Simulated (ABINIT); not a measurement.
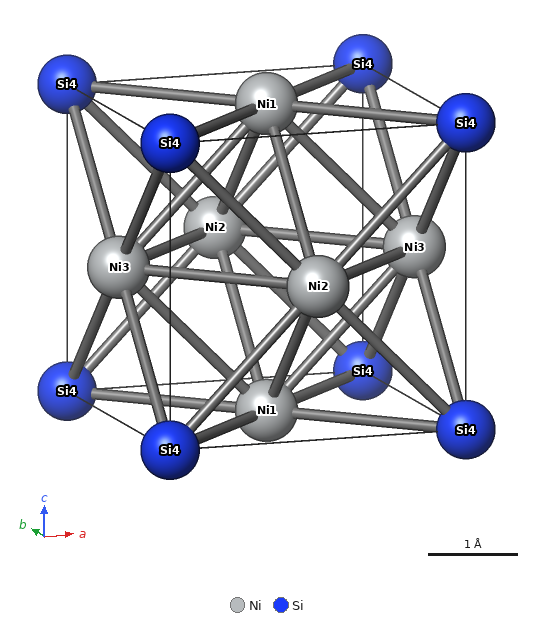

Fig. 1: The structure (ball-and-stick view of the cell of the calculation, seen slightly off an axis; atoms are numbered from 1 in the order of the input). An atom can appear more than once, as a periodic image.

## Single-point calculation of Ni3Si (part 1 of 2)

The run: single-point calculation of Ni3Si (Pm-3m, 4 atoms in the cell). Method and program: Kohn-Sham DFT of a periodic cell, PBEsol, JTH PAW PBE v2.0, spin-polarised (ABINIT 10.8.3).

The structure derives from an entry of the Crystallography Open Database.

The input:
```
# Pseudopotentials
pp_dirpath "./"
pseudos "Ni.GGA_PBE-JTH.xml, Si.GGA_PBE-JTH.xml"

# Structure
acell 6.6934099334 6.6934099334 6.6934099334
rprim
     1.0000000000     0.0000000000     0.0000000000
     0.0000000000     1.0000000000     0.0000000000
     0.0000000000     0.0000000000     1.0000000000
ntypat 2
znucl 28 14
natom 4
typat 1 1 1 2
xred
     0.5000000000     0.5000000000     0.0000000000
     0.5000000000     0.0000000000     0.5000000000
     0.0000000000     0.5000000000     0.5000000000
     0.0000000000     0.0000000000     0.0000000000

# Plane-wave basis
ecut 41.0
pawecutdg 63.0
pawxcdev 0

# k points
kptopt 1
ngkpt 8 8 8
nshiftk 1
shiftk 0.0 0.0 0.0

# Exchange and correlation
ixc -116133

# Bands and occupations
nband 36
occopt 3
tsmear 0.05 eV

# Spin
nsppol 2
spinat
     0.0000000000     0.0000000000     2.5000000000
     0.0000000000     0.0000000000     2.5000000000
     0.0000000000     0.0000000000     2.5000000000
     0.0000000000     0.0000000000     0.0000000000

# SCF cycle
nstep 100
tolvrs 1.0e-9

# Output
iomode 3
prtwf 0
prteig 0
prtebands 0
enunit 2
prtden 1
prtvha 1
prtvclmb 1
prtpot 1
```

Launched with:
```bash
abinit run.abi > log 2>&1
```

Log:
```
.Version 10.8.3 of ABINIT
 Symmetries : space group Pm -3 m (#221); Bravais cP (primitive cubic)
================================================================================
 Values of the parameters that define the memory need of the present run
     intxc =       0    ionmov =       0      iscf =      17    lmnmax =      18
     lnmax =       6     mgfft =      40  mpssoang =       3    mqgrid =    3001
     natom =       4  nloc_mem =       2    nspden =       2   nspinor =       1
    nsppol =       2      nsym =      48    n1xccc =       1    ntypat =       2
    occopt =       3   xclevel =       2
       mpw =        3795          nfft =       64000          nkpt =          35
 PAW method is used; the additional fine FFT grid is defined by:
   mgfftf=        48    nfftf =    110592
================================================================================
================================================================================

--------------------------------------------------------------------------------
------------- Echo of variables that govern the present computation ------------
--------------------------------------------------------------------------------
 -outvars: echo values of preprocessed input variables --------
            acell      6.6934099334E+00  6.6934099334E+00  6.6934099334E+00 Bohr
              amu      5.86900000E+01  2.80855000E+01
             ecut      4.10000000E+01 Hartree
           enunit           2
              ixc     -116133
         kptrlatt        8    0    0      0    8    0      0    0    8
          kptrlen      5.35472795E+01
            natom           4
            nband          36
            ngfft          40      40      40
          ngfftdg          48      48      48
             nkpt          35
           nspden           2
           nsppol           2
            nstep         100
             nsym          48
           ntypat           2
           occopt           3
        pawecutdg      6.30000000E+01 Hartree
         pawxcdev           0
        prtebands           0
           prteig           0
           prtpot           1
         prtvclmb           1
           prtvha           1
            prtwf           0
          spgroup         221
           spinat      0.0000000000E+00  0.0000000000E+00  2.5000000000E+00
                       0.0000000000E+00  0.0000000000E+00  2.5000000000E+00
                       0.0000000000E+00  0.0000000000E+00  2.5000000000E+00
                       0.0000000000E+00  0.0000000000E+00  0.0000000000E+00
           tolvrs      1.00000000E-09
           tsmear      1.83746611E-03 Hartree
            typat      1  1  1  2
           useylm           1
           xangst      1.7709999988E+00  1.7709999988E+00  0.0000000000E+00
                       1.7709999988E+00  0.0000000000E+00  1.7709999988E+00
                       0.0000000000E+00  1.7709999988E+00  1.7709999988E+00
                       0.0000000000E+00  0.0000000000E+00  0.0000000000E+00
            xcart      3.3467049667E+00  3.3467049667E+00  0.0000000000E+00
                       3.3467049667E+00  0.0000000000E+00  3.3467049667E+00
                       0.0000000000E+00  3.3467049667E+00  3.3467049667E+00
                       0.0000000000E+00  0.0000000000E+00  0.0000000000E+00
             xred      5.0000000000E-01  5.0000000000E-01  0.0000000000E+00
                       5.0000000000E-01  0.0000000000E+00  5.0000000000E-01
                       0.0000000000E+00  5.0000000000E-01  5.0000000000E-01
                       0.0000000000E+00  0.0000000000E+00  0.0000000000E+00
            znucl       28.00000   14.00000

================================================================================

 chkinp: Checking input parameters for consistency.

================================================================================
== DATASET  1 ==================================================================

--- !DatasetInfo
iteration_state: {dtset: 1, }
dimensions: {natom: 4, nkpt: 35, mband: 36, nsppol: 2, nspinor: 1, nspden: 2, mpw: 3795, }
cutoff_energies: {ecut:  41.0, pawecutdg:  63.0, }
electrons: {nelect:   5.80000000E+01, charge:   0.00000000E+00, occopt:   3.00000000E+00, tsmear:   1.83746611E-03, }
meta: {optdriver: 0, ionmov: 0, optcell: 0, iscf: 17, paral_kgb: 0, }
...

 Real(R)+Recip(G) space primitive vectors, cartesian coordinates (Bohr,Bohr^-1):
 R(1)=  6.6934099  0.0000000  0.0000000  G(1)=  0.1494007  0.0000000  0.0000000
 R(2)=  0.0000000  6.6934099  0.0000000  G(2)=  0.0000000  0.1494007  0.0000000
 R(3)=  0.0000000  0.0000000  6.6934099  G(3)=  0.0000000  0.0000000  0.1494007
 Unit cell volume ucvol=  2.9987639E+02 bohr^3
 Angles (23,13,12)=  9.00000000E+01  9.00000000E+01  9.00000000E+01 degrees

 Coarse grid specifications (used for wave-functions):

 getcut: wavevector=  0.0000  0.0000  0.0000  ngfft=  40  40  40
         ecut(hartree)=     41.000   => boxcut(ratio)=   2.07327

 Fine grid specifications (used for densities):

 getcut: wavevector=  0.0000  0.0000  0.0000  ngfft=  48  48  48
         ecut(hartree)=     63.000   => boxcut(ratio)=   2.00705

--- Pseudopotential description ------------------------------------------------
- pspini: atom type   1  psp file is ./Ni.GGA_PBE-JTH.xml
 Pseudopotential format is: paw10
 basis_size (lnmax)=  6 (lmn_size= 18), orbitals=   0   0   1   1   2   2
 Spheres core radius: rc_sph= 1.81432190
 Shapefunction is SIN type: shapef(r)=[sin(pi*r/rshp)/(pi*r/rshp)]**2
 Radius for shape functions =  1.60094920
 Compensation charge density is not taken into account in XC energy/potential

- pspini: atom type   2  psp file is ./Si.GGA_PBE-JTH.xml
 Pseudopotential format is: paw10
 basis_size (lnmax)=  4 (lmn_size=  8), orbitals=   0   0   1   1
 Spheres core radius: rc_sph= 1.90944987
 Shapefunction is BESSEL type: shapef(r,l)=aa(1,l)*jl(q(1,l)*r)+aa(2,l)*jl(q(2,l)*r)
 Radius for shape functions =  1.60149249
 Compensation charge density is not taken into account in XC energy/potential

   4.10112370E+03                                ecore*ucvol(ha*bohr**3)
--------------------------------------------------------------------------------

================================================================================

--- !BeginCycle
iteration_state: {dtset: 1, }
solver: {iscf: 17, nstep: 100, nline: 4, wfoptalg: 10, }
tolerances: {tolvrs: 1.00E-09, }
...

     iter   Etot(hartree)      deltaE(h)  residm     nres2   difmagsph maxmagsph
 ETOT  1  -515.56300731579    -5.156E+02 5.232E+00 9.032E+02 7.043E-01 7.043E-01
 ETOT  2  -520.82215650292    -5.259E+00 3.015E+00 2.668E+03 6.804E-01 4.092E-02
 ETOT  3  -516.65683776070     4.165E+00 7.401E-01 3.014E+02 1.501E-01 1.740E-01
 ETOT  4  -516.56331011964     9.353E-02 2.515E-01 2.475E+02 2.456E-01 4.196E-01
 ETOT  5  -516.34812804229     2.152E-01 8.879E-02 3.296E+00 2.236E-01 1.960E-01
 ETOT  6  -516.37834277226    -3.021E-02 1.693E-02 2.609E+01 8.978E-02 1.062E-01
 ETOT  7  -516.35730713807     2.104E-02 1.378E-02 2.842E-01 7.418E-02 3.203E-02
 ETOT  8  -516.35878495587    -1.478E-03 2.406E-03 1.549E-01 7.255E-03 3.476E-02
 ETOT  9  -516.35900524415    -2.203E-04 6.112E-04 2.180E-01 1.135E-02 2.341E-02
 ETOT 10  -516.35887192514     1.333E-04 8.046E-04 3.581E-02 8.821E-03 1.459E-02
 ETOT 11  -516.35888833674    -1.641E-05 3.354E-04 5.503E-03 9.524E-03 5.063E-03
 ETOT 12  -516.35890203853    -1.370E-05 4.104E-04 1.992E-04 3.319E-03 1.744E-03
 ETOT 13  -516.35890925042    -7.212E-06 1.724E-04 8.824E-05 1.404E-03 3.407E-04
 ETOT 14  -516.35891136243    -2.112E-06 1.756E-04 2.936E-05 1.238E-04 2.168E-04
 ETOT 15  -516.35891226798    -9.056E-07 7.181E-05 3.577E-06 6.761E-05 1.492E-04
 ETOT 16  -516.35891268714    -4.192E-07 7.011E-05 5.068E-06 3.358E-05 1.156E-04
 ETOT 17  -516.35891290372    -2.166E-07 2.814E-05 1.049E-06 9.090E-05 2.472E-05
 ETOT 18  -516.35891302331    -1.196E-07 5.604E-05 1.524E-07 8.248E-06 3.297E-05
 ETOT 19  -516.35891309002    -6.670E-08 1.859E-05 4.566E-07 6.927E-06 2.604E-05
 ETOT 20  -516.35891312816    -3.814E-08 4.550E-05 5.883E-08 6.547E-06 1.950E-05
 ETOT 21  -516.35891315012    -2.196E-08 1.473E-05 1.109E-07 1.126E-05 8.240E-06
 ETOT 22  -516.35891316296    -1.285E-08 3.637E-05 1.605E-08 4.816E-06 3.424E-06
 ETOT 23  -516.35891317052    -7.562E-09 1.159E-05 4.418E-08 7.034E-07 3.824E-06
 ETOT 24  -516.35891317499    -4.466E-09 2.862E-05 1.193E-09 1.473E-06 2.351E-06
 ETOT 25  -516.35891317763    -2.638E-09 9.014E-06 2.206E-08 6.837E-07 1.667E-06
 ETOT 26  -516.35891317922    -1.590E-09 2.227E-05 4.145E-10 4.640E-08 1.621E-06

 At SCF step   26       nres2   =  4.14E-10 < tolvrs=  1.00E-09 =>converged.

 Cartesian components of stress tensor (hartree/bohr^3)
  sigma(1 1)=  4.58857853E-04  sigma(3 2)=  0.00000000E+00
  sigma(2 2)=  4.58857853E-04  sigma(3 1)=  0.00000000E+00
  sigma(3 3)=  4.58857853E-04  sigma(2 1)=  0.00000000E+00
```
